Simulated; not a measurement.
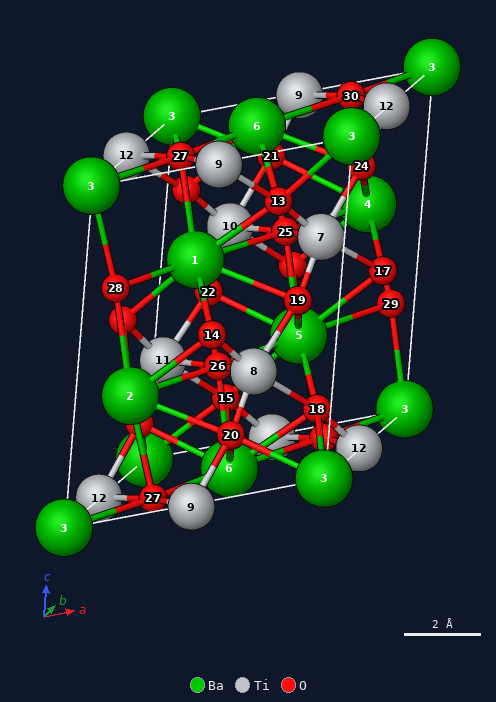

Figure 1. The starting structure (ball-and-stick view of the cell of the calculation, seen slightly off an axis; atoms are numbered from 1 in the order of the input).

## Geometry relaxation, with input and output: BaTiO3 (part 1 of 2)

BaTiO3 (P1, 30 atoms in the cell), computed with DFT PBE, scalar-relativistic, plane waves, PAW, no spin polarisation.

The structure derives from a Materials Project entry. It belongs to a series of runs on one base structure; here: the perfect supercell shaken and relaxed. Figures and captions count atoms from 1; the log counts them from 0 in places.

**The program's output**
```
Engine: dft, aarch64-unknown-linux-gnu
Pseudopotentials: kind: paw
Pseudopotential: Ba, paw, valence charge 10, recommended cutoff 420 eV (normal), Ba.paw
Pseudopotential: Ti, paw, valence charge 12, recommended cutoff 420 eV (normal), Ti.paw
Pseudopotential: O, paw, valence charge 6, recommended cutoff 420 eV (normal), O.paw
Functional definition: PBE
  parameter kappa = 0.804
  parameter beta = 0.06672455060314922
  exchange = pbe_x(kappa = kappa, mu = beta*pi^2/3)
  correlation = pbe_c(beta = beta)
Crystal: 30 atoms, lattice volume = 401.704 Å³
Basis set: ecut = 420 eV, 7865 PW (Γ), exchange–correlation on 96×96×128 points (8 copies of the dense FFT grid, shifted against one another)
Bands: 150, of which v1, the nominal top of the filled ones, is band 120 counted from 1 (119 counted from 0)
Symmetry: 1 space group operations
Space group: P1 (ITA 1), of the structure as read, at distance tolerance 7.4e-5 Å
k-points: 4 of 8 (time reversal used)
Non-local potential: Ba, projectors of the file, l = 0: 3, l = 1: 2, l = 2: 2, l = 3: 2
Non-local potential: Ti, projectors of the file, l = 0: 3, l = 1: 2, l = 2: 3, l = 3: 1
Non-local potential: O, projectors of the file, l = 0: 2, l = 1: 2, l = 2: 1
PAW form: soft (Blöchl's): semilocal exchange-correlation on the pseudo side does not see the compensation charge
PAW one-centre angular grid: Ba, 194 points (default); XC on 64 Gauss nodes
PAW one-centre angular grid: Ti, 590 points (default); XC on 64 Gauss nodes
PAW one-centre angular grid: O, 110 points (default); XC on 64 Gauss nodes
Initial density: superposition of atomic densities (neutral atoms: chi_scale 0, normalization atom), corrected by the library's trained network
Initial wavefunctions: pseudopotential atomic-orbital guess
Functional: x = pbe(κ = 0.804, μ = 0.2195149727645171), c = pbe(β = 0.06672455060314922)
SCF iter   1: F=—  HF=-60957.165988 eV  |F-HF|=—  |Δ(HF+E_count)|=         —  Δρ=1.59e-3  dr2=7.28e-3  ethr=1.77e-3  ⟨swp⟩=6.0  Hψ=2488  notcnv=0  defer=13
preconditioner: auto → Resta (q_TF=auto, 2.504 Å⁻¹)  ε∞=5.5  [insulator: Δε(μ)=2.705 eV  Ē_g=12.070 eV  σ=0.020 eV  W_gap=1.00  n_scr=102 (ndim 8)  ℏωp=25.7 eV  f_vac=0.000  D(μ)=0.00/eV (n_scr^D=0)  ε∞_Penn≈5.5]
SCF iter   2: F=—  HF=-60957.165453 eV  |F-HF|=—  |Δ(HF+E_count)|=   5.36e-4  Δρ=7.63e-4  dr2=1.38e-3  ethr=3.03e-6  ⟨swp⟩=2.0  Hψ=1174  notcnv=0  defer=53
SCF iter   3: F=—  HF=-60957.166805 eV  |F-HF|=—  |Δ(HF+E_count)|=   1.35e-3  Δρ=1.61e-4  dr2=1.30e-4  ethr=5.73e-7  ⟨swp⟩=2.0  Hψ=724  notcnv=0  defer=53
iter 4 did not close the SCF: its close was put off for the readings that it lacked (scf_convergence_deferred on its scf_iter line)
SCF iter   4: F=-60957.166832 eV  HF=-60957.166833 eV  |F-HF|=1.03e-6  |Δ(HF+E_count)|=   2.85e-5  Δρ=4.38e-5  dr2=8.71e-6  ethr=5.44e-8  ⟨swp⟩=2.0  Hψ=962  notcnv=0  defer=53
iter 5 did not close the SCF: its close was put off for the readings that it lacked (scf_convergence_deferred on its scf_iter line)
SCF iter   5: F=-60957.166835 eV  HF=-60957.166835 eV  |F-HF|=2.75e-7  |Δ(HF+E_count)|=   1.89e-6  Δρ=1.55e-5  dr2=8.65e-7  ethr=3.63e-9  ⟨swp⟩=2.0  Hψ=922  notcnv=0  defer=53
SCF iter   6: F=-60957.166835 eV  HF=-60957.166835 eV  |F-HF|=2.32e-9  |Δ(HF+E_count)|=   8.04e-8  Δρ=3.92e-6  dr2=6.46e-8  ethr=3.60e-10  ⟨swp⟩=10.0  Hψ=2805  notcnv=0
SCF 1 converged in 6 iterations: F = -60957.166835 eV  dr2 = 6.46e-8
  greatest PAW one-centre occupation: 0.999 electrons in one spin orbital (limit 2), on the Ti atom at site 6 (counted from 0), in its partial waves of l = 0
relax step   1: F+E_penalty+E_count = -60957.16683532 eV  Δ(F+E_penalty+E_count) = +0.000e0 eV  max|allowed force component| = 1.774e0 eV/Å  Δτ_max = 0.0000 Å  (6 SCF iters, dr2 threshold 2.25e-5 eV, accepted)
Initial density: handed on by an earlier stage of this run
Initial wavefunctions: those handed on with the density
iter 1 solved again at ethr=4.30e-4 eV; its pass at ethr=3.10e-3 eV (dr2=1.03e0 eV) is discarded
SCF iter   1: F=—  HF=-60957.762622 eV  |F-HF|=—  |Δ(HF+E_count)|=         —  Δρ=1.15e-2  dr2=1.06e0  ethr=4.30e-4  ⟨swp⟩=1.0  Hψ=2139  notcnv=0  defer=82
preconditioner: auto → Resta (q_TF=auto, 2.504 Å⁻¹)  ε∞=5.5  [insulator: Δε(μ)=2.666 eV  Ē_g=12.089 eV  σ=0.020 eV  W_gap=1.00  n_scr=102 (ndim 8)  ℏωp=25.7 eV  f_vac=0.000  D(μ)=0.00/eV (n_scr^D=0)  ε∞_Penn≈5.5]
SCF iter   2: F=—  HF=-60957.571435 eV  |F-HF|=—  |Δ(HF+E_count)|=   1.91e-1  Δρ=5.10e-3  dr2=2.78e-1  ethr=4.30e-4  ⟨swp⟩=2.5  Hψ=722  notcnv=0  defer=82
SCF iter   3: F=—  HF=-60957.498067 eV  |F-HF|=—  |Δ(HF+E_count)|=   7.34e-2  Δρ=1.10e-3  dr2=1.01e-2  ethr=1.16e-4  ⟨swp⟩=2.0  Hψ=826  notcnv=0  defer=91
SCF iter   4: F=—  HF=-60957.497133 eV  |F-HF|=—  |Δ(HF+E_count)|=   9.34e-4  Δρ=3.83e-4  dr2=7.02e-4  ethr=4.20e-6  ⟨swp⟩=2.5  Hψ=1026  notcnv=0  defer=91
SCF iter   5: F=—  HF=-60957.497291 eV  |F-HF|=—  |Δ(HF+E_count)|=   1.58e-4  Δρ=8.88e-5  dr2=2.63e-5  ethr=2.92e-7  ⟨swp⟩=2.0  Hψ=937  notcnv=0  defer=91
SCF iter   6: F=-60957.497312 eV  HF=-60957.497313 eV  |F-HF|=9.65e-7  |Δ(HF+E_count)|=   2.16e-5  Δρ=3.94e-5  dr2=4.66e-6  ethr=1.10e-8  ⟨swp⟩=11.5  Hψ=2581  notcnv=0
SCF 2 converged in 6 iterations: F = -60957.497312 eV  dr2 = 4.66e-6
  greatest PAW one-centre occupation: 0.999 electrons in one spin orbital (limit 2), on the Ti atom at site 8 (counted from 0), in its partial waves of l = 0
relax step   2: F+E_penalty+E_count = -60957.49731187 eV  Δ(F+E_penalty+E_count) = -3.305e-1 eV  max|allowed force component| = 1.082e0 eV/Å  Δτ_max = 0.1958 Å  (6 SCF iters, dr2 threshold 1.00e-4 eV, accepted)
SCF iter   1: F=—  HF=-60957.971171 eV  |F-HF|=—  |Δ(HF+E_count)|=         —  Δρ=9.22e-3  dr2=7.99e-1  ethr=2.27e-3  ⟨swp⟩=4.0  Hψ=1359  notcnv=0  defer=14
preconditioner: auto → Resta (q_TF=auto, 2.504 Å⁻¹)  ε∞=5.6  [insulator: Δε(μ)=2.582 eV  Ē_g=12.020 eV  σ=0.020 eV  W_gap=1.00  n_scr=102 (ndim 8)  ℏωp=25.7 eV  f_vac=0.000  D(μ)=0.00/eV (n_scr^D=0)  ε∞_Penn≈5.6]
SCF iter   2: F=—  HF=-60957.841804 eV  |F-HF|=—  |Δ(HF+E_count)|=   1.29e-1  Δρ=4.39e-3  dr2=2.33e-1  ethr=3.33e-4  ⟨swp⟩=2.0  Hψ=715  notcnv=0  defer=97
SCF iter   3: F=—  HF=-60957.785941 eV  |F-HF|=—  |Δ(HF+E_count)|=   5.59e-2  Δρ=9.04e-4  dr2=6.35e-3  ethr=9.73e-5  ⟨swp⟩=3.0  Hψ=829  notcnv=0  defer=97
SCF iter   4: F=—  HF=-60957.785837 eV  |F-HF|=—  |Δ(HF+E_count)|=   1.04e-4  Δρ=3.46e-4  dr2=5.37e-4  ethr=2.65e-6  ⟨swp⟩=3.0  Hψ=1034  notcnv=0  defer=97
iter 5 did not close the SCF: its close was put off for the readings that it lacked (scf_convergence_deferred on its scf_iter line)
SCF iter   5: F=-60957.785922 eV  HF=-60957.785924 eV  |F-HF|=2.16e-6  |Δ(HF+E_count)|=   8.72e-5  Δρ=8.90e-5  dr2=2.80e-5  ethr=2.24e-7  ⟨swp⟩=2.0  Hψ=892  notcnv=0  defer=97
SCF iter   6: F=-60957.785933 eV  HF=-60957.785933 eV  |F-HF|=2.15e-8  |Δ(HF+E_count)|=   9.40e-6  Δρ=3.42e-5  dr2=3.56e-6  ethr=1.17e-8  ⟨swp⟩=10.5  Hψ=2577  notcnv=0
SCF 3 converged in 6 iterations: F = -60957.785933 eV  dr2 = 3.56e-6
  greatest PAW one-centre occupation: 0.999 electrons in one spin orbital (limit 2), on the Ti atom at site 7 (counted from 0), in its partial waves of l = 0
relax step   3: F+E_penalty+E_count = -60957.78593341 eV  Δ(F+E_penalty+E_count) = -2.886e-1 eV  max|allowed force component| = 1.059e-1 eV/Å  Δτ_max = 0.1106 Å  (6 SCF iters, dr2 threshold 7.31e-5 eV, accepted)
SCF iter   1: F=—  HF=-60957.791821 eV  |F-HF|=—  |Δ(HF+E_count)|=         —  Δρ=1.27e-3  dr2=6.42e-3  ethr=9.40e-5  ⟨swp⟩=2.0  Hψ=966  notcnv=0  defer=94
preconditioner: auto → Resta (q_TF=auto, 2.504 Å⁻¹)  ε∞=5.6  [insulator: Δε(μ)=2.608 eV  Ē_g=11.982 eV  σ=0.020 eV  W_gap=1.00  n_scr=102 (ndim 8)  ℏωp=25.7 eV  f_vac=0.000  D(μ)=0.00/eV (n_scr^D=0)  ε∞_Penn≈5.6]
SCF iter   2: F=—  HF=-60957.790867 eV  |F-HF|=—  |Δ(HF+E_count)|=   9.54e-4  Δρ=6.70e-4  dr2=2.06e-3  ethr=2.67e-6  ⟨swp⟩=1.0  Hψ=692  notcnv=0  defer=94
SCF iter   3: F=—  HF=-60957.790451 eV  |F-HF|=—  |Δ(HF+E_count)|=   4.17e-4  Δρ=9.64e-5  dr2=4.71e-5  ethr=8.58e-7  ⟨swp⟩=2.2  Hψ=794  notcnv=0  defer=94
SCF iter   4: F=—  HF=-60957.791151 eV  |F-HF|=—  |Δ(HF+E_count)|=   7.01e-4  Δρ=3.35e-5  dr2=5.10e-6  ethr=1.96e-8  ⟨swp⟩=2.0  Hψ=792  notcnv=0  defer=94
SCF iter   5: F=—  HF=-60957.791152 eV  |F-HF|=—  |Δ(HF+E_count)|=   7.58e-7  Δρ=9.13e-6  dr2=3.18e-7  ethr=2.13e-9  ⟨swp⟩=2.0  Hψ=986  notcnv=0  defer=94
SCF iter   6: F=-60957.791152 eV  HF=-60957.791152 eV  |F-HF|=2.91e-9  |Δ(HF+E_count)|=   8.02e-8  Δρ=3.10e-6  dr2=3.01e-8  ethr=4.17e-11  ⟨swp⟩=12.0  Hψ=2869  notcnv=0
SCF 4 converged in 6 iterations: F = -60957.791152 eV  dr2 = 3.01e-8
relax step   4: F+E_penalty+E_count = -60957.79115195 eV  Δ(F+E_penalty+E_count) = -5.219e-3 eV  max|allowed force component| = 8.581e-3 eV/Å  Δτ_max = 0.0155 Å  (6 SCF iters, accepted)
```

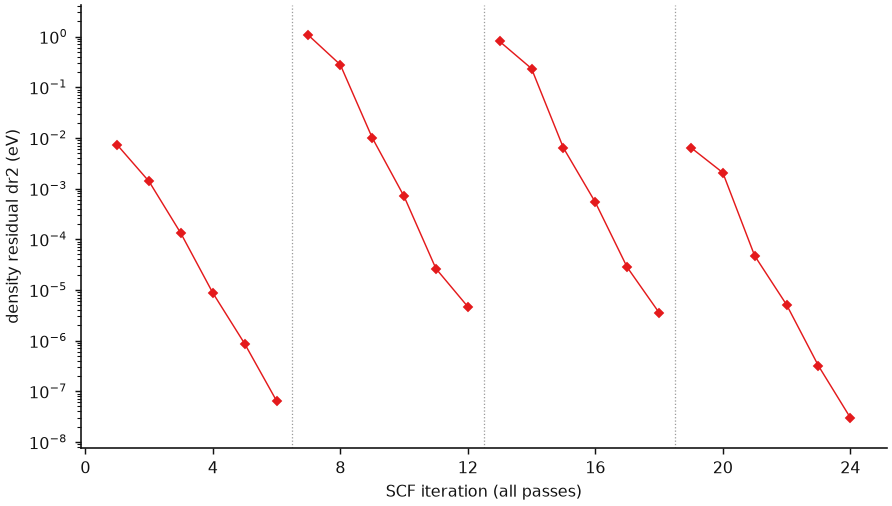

Figure 2. Convergence of the self-consistent field: density residual dr2 against the SCF iteration. The dotted lines part the SCF passes of the relaxation: geometry steps, rejected trials and re-solves on a re-selected basis. The passes take 6, 6, 6 and 6 iterations.

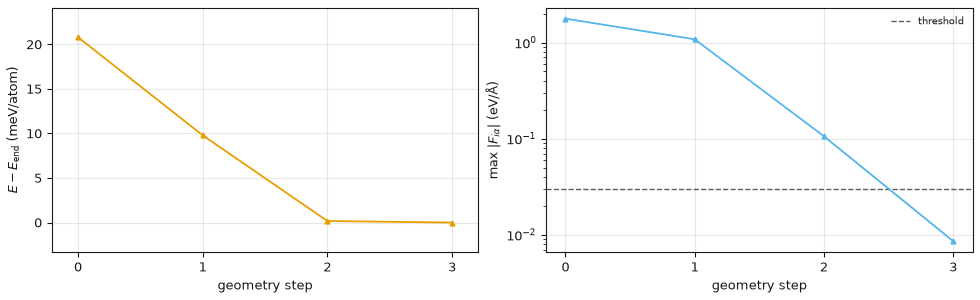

Figure 3. Progress of the relaxation, step by step (the first geometry is step 0 here and step 1 in the log).

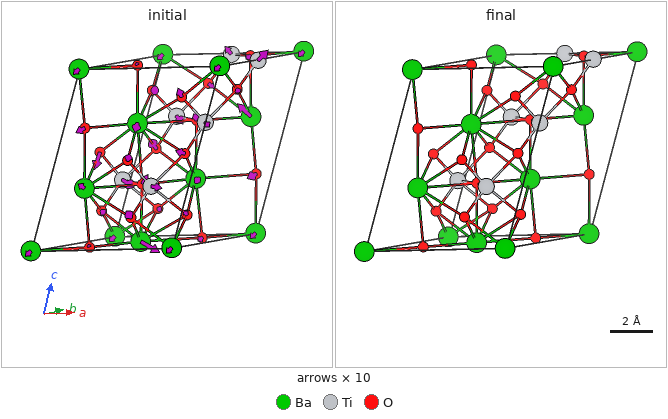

Figure 4. Before (left) and after (right) the relaxation, at one scale (ball-and-stick view of the cell of the calculation, seen at an oblique angle). The pink arrows give the displacements, magnified 10 times. Over 3 geometry steps the energy falls by 20.8 meV per atom. The largest force component goes from 1.8 to 0.0086 eV/Å. Ba6 moves most: 0.11 Å. By element the largest moves are Ba 0.11 Å, Ti 0.10 Å, O 0.10 Å. The cell doesn't change. Among the contacts that change: Ti11–O29 1.835 → 1.966 Å, Ba4–O21 2.911 → 2.796 Å, Ba6–O30 3.171 → 3.059 Å, Ba5–O20 3.015 → 2.906 Å. Among the angles that change: Ti10–O22–Ti11 164.5° → 171.9°, Ti7–O17–Ti11 166.6° → 171.9°, O19–Ti8–O20 166.6° → 171.9°. The space group (tolerance 0.01 Å) goes from P1 (No. 1) to Cm (No. 8). (Atoms are counted from 1 in the order of the input.)

```
SCF converged after 6 iterations
Free energy (F): -60957.791152 eV
Harris-Foulkes:  -60957.791152 eV  (|F-HF|=2.91e-9)
Internal energy: -60957.791152 eV  (E = F + TS)
E sigma→0 (E₀):  -60957.791152 eV
Fermi energy:    10.979679 eV
--- Per-component energies (eV) ---
  E_band       = -978.245637
  E_kinetic    = 5812.259837
  E_local      = -13109.581761  (includes V_loc(G=0)·N_el)
  E_nonlocal   = 1223.409831
  E_hartree    = 5111.770179
  E_xc         = -2945.124930
  E_vxc        = -3271.560399  (∫ρ·V_xc dr)
  E_paw        = -40468.485125  (= ΣΔE_a)
  E_vpaw       = -1856.368346  (= ΣTr[D̂ρ^β])
  E_aug_tail   = 0.044482  (compensation charges beyond the density's cutoff)
  E_ewald      = -16582.083666
  E_smearing   = -0.000000  (= −TS)
  E_closure    = 0.000000  (closes the sum)
  Σ components = -60957.791152   (vs F -60957.791152, Δ=0.00e0)
--- Forces (eV/Å), atoms counted from 1 ---
  atom   1  Ba     0.00029303     0.00022297     0.00123348
  atom   2  Ba    -0.00065882     0.00000860    -0.00012650
  atom   3  Ba    -0.00220614    -0.00048500    -0.00004120
  atom   4  Ba     0.00117227    -0.00092332     0.00110831
  atom   5  Ba     0.00038298     0.00125481     0.00009528
  atom   6  Ba    -0.00335594    -0.00251459    -0.00173770
  atom   7  Ti     0.00317876    -0.00045519     0.00025122
  atom   8  Ti     0.00302222     0.00028096    -0.00275051
  atom   9  Ti     0.00173001    -0.00248418     0.00206843
  atom  10  Ti     0.00421898    -0.00202505    -0.00052642
  atom  11  Ti     0.00003228    -0.00193408     0.00655452
  atom  12  Ti    -0.00161619     0.00065378    -0.00069547
  atom  13  O     -0.00068924     0.00289547    -0.00310670
  atom  14  O     -0.00173851     0.00259648    -0.00592661
  atom  15  O     -0.00021254     0.00461417    -0.00496200
  atom  16  O      0.00038694     0.00276077    -0.00474865
  atom  17  O     -0.00141320     0.00038936    -0.00813358
  atom  18  O     -0.00155709     0.00224591    -0.00457992
  atom  19  O      0.00032879    -0.00152431    -0.00194222
  atom  20  O     -0.00030046    -0.00093446    -0.00376882
  atom  21  O      0.00003832     0.00438312    -0.00460421
  atom  22  O      0.00084740    -0.00197450    -0.00194150
  atom  23  O     -0.00040354     0.00049853    -0.00337400
  atom  24  O      0.00071614     0.00066458    -0.00317225
  atom  25  O     -0.00025162    -0.00177290     0.00700428
  atom  26  O      0.00021699    -0.00199797     0.00770057
  atom  27  O      0.00187694    -0.00100709     0.00739999
  atom  28  O     -0.00089562    -0.00142293     0.00634477
  atom  29  O     -0.00065126    -0.00225022     0.00857551
  atom  30  O     -0.00247338     0.00025764     0.00764942
  max |Σ_I F_I| component: 1.52e-4 eV/Å
--- Band table (eV) ---
  k-point 0: bands = ["-46.5715", "-46.5709", "-46.5701", "-46.5697", "-46.5695", "-46.5684", "-22.9011", "-22.8993", "-22.8954", "-22.8898", "-22.8875", "-22.8813", "-22.8807", "-22.8743", "-22.8720", "-22.8663", "-22.8634", "-22.8613", "-22.8383", "-22.8374", "-22.8355", "-22.7843", "-22.7831", "-22.7822", "-15.0824", "-15.0119", "-14.9922", "-14.9699", "-14.9527", "-14.9089", "-7.0718", "-7.0332", "-6.9736", "-6.9636", "-6.8142", "-6.4300", "-6.4005", "-6.3583", "-6.3548", "-6.3454", "-6.3429", "-6.3248", "-6.2947", "-6.2776", "-6.2603", "-6.1866", "-6.1452", "-6.1404", "-0.8204", "-0.7393", "-0.5815", "-0.3749", "-0.3457", "-0.2831", "-0.2510", "-0.2364", "-0.2306", "-0.2256", "-0.1944", "-0.1807", "-0.1065", "-0.0747", "-0.0516", "-0.0399", "-0.0251", "-0.0126", "5.6293", "5.7579", "5.8230", "5.8957", "5.9907", "6.1716", "6.2652", "6.3635", "6.4149", "6.4524", "6.5200", "6.7086", "6.7464", "6.8204", "6.9364", "6.9945", "7.0225", "7.0231", "7.1266", "7.1616", "7.1967", "7.2521", "7.3074", "7.3289", "7.3466", "7.4492", "7.4560", "7.4980", "7.6890", "7.7896", "7.9360", "8.0803", "8.0862", "8.2097", "8.3464", "8.3769", "8.3875", "8.5076", "8.5312", "8.5787", "8.5909", "8.6583", "8.6713", "8.7146", "8.7229", "8.8620", "8.9002", "9.0382", "9.0643", "9.1331", "9.2165", "9.4269", "9.4596", "9.6240", "12.3329", "12.6284", "12.6439", "12.6717", "12.8878", "12.9288", "13.1256", "13.3448", "13.4118", "13.4557", "13.4693", "13.5103", "13.5145", "13.6950", "13.7417", "13.7752", "13.8011", "13.9980", "14.3031", "14.4944", "14.5386", "14.7142", "14.7337", "14.7699", "15.1542", "15.5446", "15.8851", "15.9607", "16.2500", "16.2772"]
  k-point 1: bands = ["-46.5715", "-46.5709", "-46.5701", "-46.5697", "-46.5694", "-46.5685", "-22.8983", "-22.8980", "-22.8961", "-22.8929", "-22.8902", "-22.8836", "-22.8788", "-22.8718", "-22.8696", "-22.8657", "-22.8639", "-22.8635", "-22.8387", "-22.8367", "-22.8358", "-22.7841", "-22.7835", "-22.7821", "-15.0655", "-15.0387", "-14.9825", "-14.9800", "-14.9336", "-14.9178", "-7.1076", "-7.0777", "-7.0634", "-6.8390", "-6.6256", "-6.4773", "-6.3936", "-6.3670", "-6.3580", "-6.3523", "-6.3492", "-6.3341", "-6.3211", "-6.3112", "-6.2750", "-6.1964", "-6.1708", "-6.1068", "-0.7198", "-0.6125", "-0.5539", "-0.4786", "-0.4381", "-0.2662", "-0.2498", "-0.2429", "-0.2269", "-0.1880", "-0.1768", "-0.1706", "-0.1531", "-0.1278", "-0.1108", "-0.0709", "-0.0134", "0.0051", "5.6224", "5.6739", "5.8550", "5.9492", "6.1736", "6.2051", "6.2473", "6.2681", "6.2791", "6.4816", "6.6094", "6.6599", "6.7903", "6.8917", "7.0206", "7.0244", "7.0597", "7.0786", "7.1611", "7.2465", "7.2542", "7.2548", "7.3004", "7.3123", "7.3330", "7.3680", "7.4163", "7.5685", "7.5710", "7.7921", "7.8670", "8.0052", "8.0635", "8.1852", "8.2736", "8.2759", "8.3841", "8.4098", "8.4618", "8.4621", "8.5172", "8.7253", "8.7932", "8.8456", "8.8629", "8.8729", "8.9524", "8.9604", "9.0348", "9.0515", "9.1985", "9.2322", "9.6087", "9.6721", "12.2873", "12.3903", "12.7725", "12.8622", "12.9222", "13.1135", "13.2009", "13.2112", "13.4246", "13.4272", "13.4356", "13.5372", "13.6031", "13.6559", "13.6664", "13.7215", "13.8815", "13.9631", "14.1778", "14.3001", "14.5333", "14.8281", "15.1215", "15.1332", "15.4947", "15.5037", "15.5653", "15.8215", "15.8851", "16.0208"]
```

The PBE relaxation behind this (30 atoms in its input) took 21 s of wall time on 8 threads of Arm Neoverse V2, with a peak memory of 1.4 GiB. Launch command: `dft run input.yaml --threads 8 --pin off --max-ram 16384MiB --backend cpu --events-out ev --progress --plain --runs-dir out`. The host was shared, so the time is rough. The program was a development build.
